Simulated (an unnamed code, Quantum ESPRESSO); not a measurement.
# KMgH3 (Pm-3m): potentials for phonons, part 4 of 4

Wanted: the same phonon run on KMgH3 (Pm-3m) at several levels.

Quantum ESPRESSO 7.5; DFT LDA, scalar-relativistic, plane waves, GBRV ultrasoft pseudopotentials.

So far, mean static dielectric tensor (ions relaxed, fixed cell): step 6 (zone-centre analysis) 8.89; step 11 (LDA PseudoDojo norm-conserving, cutoff 76 Ry) 8.91.

## 13. A second program

The same cell goes through another code, with its own cutoff. The potentials differ. Its k mesh is centred on Γ.

This step: DFT LDA, scalar-relativistic, plane waves, PseudoDojo norm-conserving pseudopotentials (unnamed code).

The input, input.yaml:

```yaml
crystal:
  lattice:
    - [3.909751019, 0.0, 0.0]
    - [0.0, 3.909751019, 0.0]
    - [0.0, 0.0, 3.909751019]
  atoms:
    - { symbol: K, position: [0.0, 0.0, 0.0] }
    - { symbol: Mg, position: [0.5, 0.5, 0.5] }
    - { symbol: H, position: [0.0, 0.5, 0.5] }
    - { symbol: H, position: [0.5, 0.0, 0.5] }
    - { symbol: H, position: [0.5, 0.5, 0.0] }
kpoints:
  mp_grid: { grid: [6, 6, 6] }
hamiltonian:
  xc: lda
  pseudopotentials: { kind: nc, accuracy: standard }
scf:
  occupations: { method: fixed }
output:
  eigenvalues: true
phonons:
  method: dfpt
  dielectric: true
  rigid_motions: translations
```

Started as:

```sh
$ dft run input.yaml --threads 4 --pin off --max-ram 8192MiB --backend cpu --events-out ev --progress --plain --runs-dir out
```

What it wrote:

```text
Engine: dft, aarch64-unknown-linux-gnu
Pseudopotentials: kind: nc
Pseudopotential: K, nc, valence charge 9, recommended cutoff 979.609905 eV (normal), K.nc.paw (PseudoDojo's, or run here from an input of PseudoDojo's; its table is named by hamiltonian.pseudopotentials.accuracy)
Pseudopotential: Mg, nc, valence charge 10, recommended cutoff 1142.878222 eV (normal), Mg.nc.paw (PseudoDojo's, or run here from an input of PseudoDojo's; its table is named by hamiltonian.pseudopotentials.accuracy)
Pseudopotential: H, nc, valence charge 1, recommended cutoff 1006.821291 eV (normal), H.nc.paw (PseudoDojo's, or run here from an input of PseudoDojo's; its table is named by hamiltonian.pseudopotentials.accuracy)
Functional definition: SPW92
  exchange = slater_x
  correlation = pw_c
Crystal: 5 atoms, lattice volume = 59.765 Å³
Basis set: ecut = 1142.878222 eV, 5257 PW (Γ), exchange–correlation on 90×90×90 points (8 copies of the dense FFT grid, shifted against one another)
Bands: 16, of which v1, the nominal top of the filled ones, is band 11 counted from 1 (10 counted from 0)
Symmetry: 48 space group operations
k-points: 80 of 216 (irreducible under 2 space group operations, time reversal used)
Non-local potential: K, projectors of the file, l = 0: 2, l = 1: 2, l = 2: 2
Non-local potential: Mg, projectors of the file, l = 0: 2, l = 1: 2
Non-local potential: H, projectors of the file, l = 0: 2, l = 1: 1
Initial density: superposition of atomic densities (chi_scale 0.1, normalization cell, long waves kept (reshape's long-wave potential 0.00 eV rms))
Initial wavefunctions: pseudopotential atomic-orbital guess
Functional: x = slater, c = lda
SCF iter   1: F=—  HF=-2476.708731 eV  |F-HF|=—  |Δ(HF+E_count)|=         —  Δρ=6.78e-2  dr2=2.47e0  ethr=3.10e-3  ⟨swp⟩=5.3  Hψ=6421  notcnv=0  defer=190
preconditioner: auto → Resta (q_TF=auto, 2.310 Å⁻¹)  ε∞=2.4  [insulator: Δε(μ)=3.598 eV  Ē_g=13.848 eV  n_scr=18 (ndim 8)  ℏωp=16.6 eV  f_vac=0.000  ε∞_Penn≈2.4]
SCF iter   2: F=—  HF=-2475.924019 eV  |F-HF|=—  |Δ(HF+E_count)|=   7.85e-1  Δρ=2.81e-2  dr2=5.05e-1  ethr=3.10e-3  ⟨swp⟩=2.7  Hψ=2447  notcnv=0  defer=210
SCF iter   3: F=—  HF=-2475.730877 eV  |F-HF|=—  |Δ(HF+E_count)|=   1.93e-1  Δρ=4.12e-3  dr2=3.82e-3  ethr=2.29e-3  ⟨swp⟩=2.3  Hψ=1653  notcnv=0  defer=225
SCF iter   4: F=—  HF=-2475.732771 eV  |F-HF|=—  |Δ(HF+E_count)|=   1.89e-3  Δρ=7.85e-4  dr2=1.29e-4  ethr=1.74e-5  ⟨swp⟩=3.1  Hψ=2431  notcnv=0  defer=239
SCF iter   5: F=—  HF=-2475.732750 eV  |F-HF|=—  |Δ(HF+E_count)|=   2.09e-5  Δρ=9.83e-5  dr2=2.06e-6  ethr=5.85e-7  ⟨swp⟩=2.0  Hψ=1928  notcnv=0  defer=235
SCF iter   6: F=—  HF=-2475.732707 eV  |F-HF|=—  |Δ(HF+E_count)|=   4.30e-5  Δρ=1.83e-5  dr2=1.03e-7  ethr=9.35e-9  ⟨swp⟩=3.3  Hψ=2415  notcnv=0  defer=231
SCF iter   7: F=—  HF=-2475.732707 eV  |F-HF|=—  |Δ(HF+E_count)|=   3.13e-8  Δρ=4.09e-6  dr2=5.33e-9  ethr=4.67e-10  ⟨swp⟩=2.2  Hψ=2016  notcnv=0  defer=231
SCF iter   8: F=-2475.732707 eV  HF=-2475.732707 eV  |F-HF|=3.96e-11  |Δ(HF+E_count)|=  8.23e-11  Δρ=6.68e-7  dr2=9.57e-11  ethr=1.00e-12  ⟨swp⟩=17.7  Hψ=12741  notcnv=0
SCF 1 converged in 8 iterations: F = -2475.732707 eV  dr2 = 9.57e-11
DFPT response loops at Γ: preconditioner auto → none (the input reference at scf.mixing.eps_inf says where Resta's filter doesn't serve); β = 0.50; Broyden in place of MSR1
── the response to a field inside a basis, on 6×6×6 k-points: an SCF that follows is theirs, and a resumed run solves both again ──
Bands: 12, of which v1, the nominal top of the filled ones, is band 11 counted from 1 (10 counted from 0)
k-points: 10 of 216
Initial density: handed on by an earlier stage of this run
Initial wavefunctions: pseudopotential atomic-orbital guess (no wavefunctions were taken with the density)
Eigensolver: Dense (10 Hₖ)
SCF iter   1: F=—  HF=-2475.729196 eV  |F-HF|=—  |Δ(HF+E_count)|=         —  Δρ=9.88e-5  dr2=6.50e-7  ethr=1.00e-1
preconditioner: auto → Resta (q_TF=auto, 2.310 Å⁻¹)  ε∞=3.0  [insulator: Δε(μ)=3.146 eV  Ē_g=11.760 eV  n_scr=18 (ndim 8)  ℏωp=16.6 eV  f_vac=0.000  ε∞_Penn≈3.0]
SCF iter   2: F=—  HF=-2475.729197 eV  |F-HF|=—  |Δ(HF+E_count)|=   6.05e-7  Δρ=5.07e-5  dr2=1.86e-7  ethr=2.95e-9
SCF iter   3: F=-2475.729197 eV  HF=-2475.729197 eV  |F-HF|=4.31e-10  |Δ(HF+E_count)|=   2.57e-7  Δρ=1.74e-6  dr2=1.11e-9  ethr=8.45e-10
SCF 1 converged in 3 iterations: F = -2475.729197 eV  dr2 = 1.11e-9
DFPT response loops at Γ: mixed as the last ones told, above
SCF converged after 8 iterations
Free energy (F): -2475.732707 eV
Harris-Foulkes:  -2475.732707 eV  (|F-HF|=3.96e-11)
Internal energy: -2475.732707 eV  (E = F + TS)
E sigma→0 (E₀):  -2475.732707 eV
Fermi energy:    3.655570 eV
--- Per-component energies (eV) ---
  E_band       = -458.702404
  E_kinetic    = 1246.857872
  E_local      = -2407.350140  (includes V_loc(G=0)·N_el)
  E_nonlocal   = -385.541395
  E_hartree    = 780.450933
  E_xc         = -407.988431
  E_vxc        = -473.570459  (∫ρ·V_xc dr)
  E_ewald      = -1302.161546
  E_smearing   = -0.000000  (= −TS)
  E_closure    = 0.000000  (closes the sum)
  Σ components = -2475.732707   (vs F -2475.732707, Δ=0.00e0)
--- Band table (eV; the first three rows and the last of 80) ---
  k-point 0: bands = [... 7 lower, -8.6802, -2.2796, 3.0851, 3.0851, 9.4582, 9.4582, 9.4582, 11.7026, ... 1 higher]
  k-point 1: bands = [... 7 lower, -8.6729, -1.9812, 2.6386, 3.2090, 9.2990, 9.2990, 9.6421, 10.9285, ... 1 higher]
  k-point 2: bands = [... 7 lower, -8.6584, -1.1850, 1.5393, 3.4912, 8.9846, 8.9846, 9.7172, 10.5151, ... 1 higher]
  k-point 79: bands = [... 7 lower, -8.8685, 1.3304, 1.3304, 1.3304, 5.9952, 9.2880, 9.2880, 9.2880, ... 1 higher]
--- Phonons (Γ-DFPT): 4 representative perturbations + reference, on 80 of 216 k-points (Σ response iterations 12) ---
  k mesh reduced under 2 symmetry operations, with k and −k counted as one. Each operation leaves every solved perturbation unchanged. A smaller set is not considered because the run solves the response to a homogeneous field
  ASR residual: 1.462e-3 → 0.000e0 eV/Å²; symmetrization residual: 5.066e-7 eV/Å²
  ASR residual per site (eV/Å²): 3.45e-4 1.46e-3 8.81e-5 8.81e-5 8.81e-5
  Γ frequencies (cm⁻¹): 0.00 0.00 0.00 197.20 197.20 197.20 596.57 596.57 596.57 638.62 638.62 638.62 1276.71 1276.71 1276.71
  ε∞ (high-frequency dielectric tensor):
        3.811264    -0.000000     0.000000
       -0.000000     3.811264     0.000000
        0.000000     0.000000     3.811264
  ε⁰ (static dielectric tensor: ions relaxed, cell fixed):
        8.962666    -0.000000     0.000000
       -0.000000     8.962666     0.000000
        0.000000     0.000000     8.962666
  ε⁰ − ε∞ (ionic part):
        5.151402    -0.000000     0.000000
       -0.000000     5.151402     0.000000
        0.000000     0.000000     5.151402
  softest optical mode at Γ: 197.20 cm⁻¹; the repairs (sum rule, projections) moved no ω² at Γ by more than (5.08 cm⁻¹)²
  Born effective charges Z* (e; rows j = field, columns β = displacement):
    site 0:
         0.94813    0.00000    0.00000
        -0.00000    0.94813    0.00000
         0.00000   -0.00000    0.94813
    site 1:
         1.84052   -0.00000    0.00000
        -0.00000    1.84052    0.00000
         0.00000   -0.00000    1.84052
    site 2:
        -1.18358   -0.00000    0.00000
        -0.00000   -0.80254    0.00000
         0.00000   -0.00000   -0.80254
    site 3:
        -0.80254    0.00000    0.00000
         0.00000   -1.18358   -0.00000
         0.00000    0.00000   -0.80254
    site 4:
        -0.80254   -0.00000    0.00000
         0.00000   -0.80254    0.00000
         0.00000   -0.00000   -1.18358
  Z* charge neutrality: 2.176e-3 e pre-enforcement
  solved inside a basis spanned on kpoints, on 6×6×6 k-points, its susceptibility summed on 10×10×10: ε∞ is read to err by 9.6e-3, Z* by 1.1e-2 e (field_mesh: kpoints solves on kpoints); Z* is corrected for what the basis lacks
  optical modes at Γ without the LO–TO term, one row a degenerate level:
      ω (cm⁻¹)  modes    IR ((D/Å)²/amu)
        197.20      3             0.4009
        596.57      3           137.8768
        638.62      3             0.0000
       1276.71      3            57.5941
  optical modes at Γ + LO–TO along q̂ = [1.0000, 0.0000, 0.0000]:
      ω (cm⁻¹)  modes    IR ((D/Å)²/amu)
        197.20      2             0.2672
        198.47      1             0.0218
        596.57      2            91.9178
        638.62      3             0.0000
        846.21      1            30.2073
       1276.71      2            38.3961
       1371.38      1            35.0614
  optical modes at Γ + LO–TO along q̂ = [0.0000, 1.0000, 0.0000]:
      ω (cm⁻¹)  modes    IR ((D/Å)²/amu)
        197.20      2             0.2672
        198.47      1             0.0218
        596.57      2            91.9178
        638.62      3             0.0000
        846.21      1            30.2073
       1276.71      2            38.3961
       1371.38      1            35.0614
  optical modes at Γ + LO–TO along q̂ = [0.0000, 0.0000, 1.0000]:
      ω (cm⁻¹)  modes    IR ((D/Å)²/amu)
        197.20      2             0.2672
        198.47      1             0.0218
        596.57      2            91.9178
        638.62      3             0.0000
        846.21      1            30.2073
       1276.71      2            38.3961
       1371.38      1            35.0614
```

It took 36 s on 4 threads of Arm Neoverse V2, shared host; peak memory 1.3 GiB.

Read from the output:

- gap on the k-mesh: 2.340 eV
- volume per atom: 11.95 Å³
- sum-rule residual before enforcement: 0.001462 eV/Å²
- miss of the charge sum rule: 0.002176 e
- estimated error of the dielectric tensor: 0.009578
- estimated error of the Born charges: 0.01129 e
- highest optical zone-centre mode (no LO-TO term): 1277 cm⁻¹
- lowest optical zone-centre mode: 197.2 cm⁻¹
- mean high-frequency dielectric constant: 3.811
- largest Born charge in size (third of the trace): 1.841 e
- mean static dielectric constant: 8.963
- highest mode moved by the LO-TO term: 1371 cm⁻¹

Transverse modes. Lines of the infrared spectrum (strongest = 100):

```
position (cm⁻¹)  label  IR intensity ((D/Å)²/amu), degenerate modes summed, relative
            197    T1u                                                           0.3
            597    T1u                                                           100
            639    T2u                                                           0.0
           1277    T1u                                                            42
```

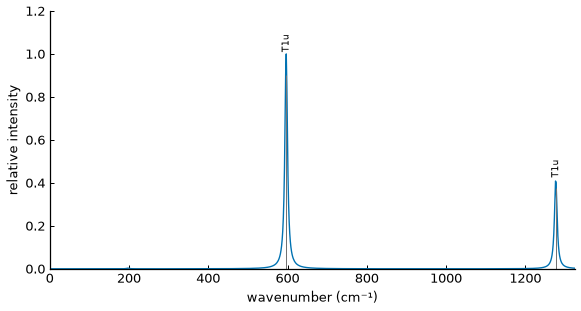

The infrared spectrum, broadened with Lorentzians of width 8 cm⁻¹; bars mark the lines.

## 14. Side by side: QE GBRV and the unnamed code, PseudoDojo

Numbers from this step:

```yaml
root_mean_square_difference: 0.87 cm⁻¹
largest_difference: 1.45 cm⁻¹
```

The 12 of 12 modes that differ most. Frequencies side by side:

```
q (reciprocal lattice)  mode  QE GBRV (cm⁻¹)  unnamed, PseudoDojo (cm⁻¹)
                 0 0 0     4           197.3                      197.2
                 0 0 0     5           197.3                      197.2
                 0 0 0     6           197.3                      197.2
                 0 0 0     7             598                      596.6
                 0 0 0     8             598                      596.6
                 0 0 0     9             598                      596.6
                 0 0 0    10           639.5                      638.6
                 0 0 0    11           639.5                      638.6
                 0 0 0    12           639.5                      638.6
                 0 0 0    13            1276                       1277
                 0 0 0    14            1276                       1277
                 0 0 0    15            1276                       1277
```

The two runs side by side. Further quantities:

```
                                                                               quantity  QE GBRV  unnamed, PseudoDojo
                                                                                mean ε∞    3.808               3.811
largest Born charge in size (e; the first before, the second after the charge sum rule)    1.834                1.84
```

At the zone centre the largest difference (acoustic modes at Γ apart) is 0.1 % of the highest mode.

## 15. What came out

```yaml
space_group_after_relaxation: Pm-3m
volume_per_atom: 12.0 Å³
gap_on_the_k_mesh: 2.35 eV
highest_optical_zone_centre_mode_no_lo_to_term: 1276 cm⁻¹
lowest_optical_zone_centre_mode: 197.3 cm⁻¹
highest_mode_moved_by_the_lo_to_term: 1370 cm⁻¹
mean_high_frequency_dielectric_constant: 3.81
largest_born_charge_in_size_third_of_the_trace: 1.83 e
mean_static_dielectric_constant: 8.89
imaginary_optical_modes_at_the_zone_centre_first_level_no_q_mesh_in_this_session: none
highest_listed_optical_mode_lda_with_gbrv_ultrasoft: 1276 cm⁻¹
highest_listed_optical_mode_lda_with_pseudodojo_nc: 1284 cm⁻¹
largest_difference_from_dft_pseudodojo: 1.45 cm⁻¹
```

In words: Counted from their means, the levels span 0.4 % in volume and 0.6 % in the highest listed mode, with one functional throughout. At the LDA level the optical modes of KMgH3 (Pm-3m) at the zone centre (no LO-TO term) run from 197 to 1276 cm⁻¹. Along the directions run, the highest mode that the macroscopic field moves lies at 1370 cm⁻¹. Lattice motion raises the mean dielectric constant from 3.808 to 8.895. Of the 12 optical modes, 9 are infrared active alone and 3 are silent. QE GBRV and the unnamed code, PseudoDojo differ by 0.9 cm⁻¹ in the root mean square and by 1.4 cm⁻¹ at most, 0.1 % of the highest mode compared (acoustic modes at Γ left out); the two use different potentials, and the cell was not relaxed for the second set. These are harmonic frequencies at zero temperature: anharmonic shifts and linewidths and thermal expansion are left out. The LDA runs differ in the fit of the correlation energy, Perdew-Zunger in some and Perdew-Wang in others.

[Host names and launcher messages were left out of these logs when they were recorded.]

[Logs are printed without paths, hosts, clocks, repeated set-up lines and the standing remarks that a program may print on its own settings, such as how far it seeks lower states.]

[Hosts, paths, dates, database ids (printed as entryN), source tags and the programs' standing remarks are cut or masked in the printed files.]
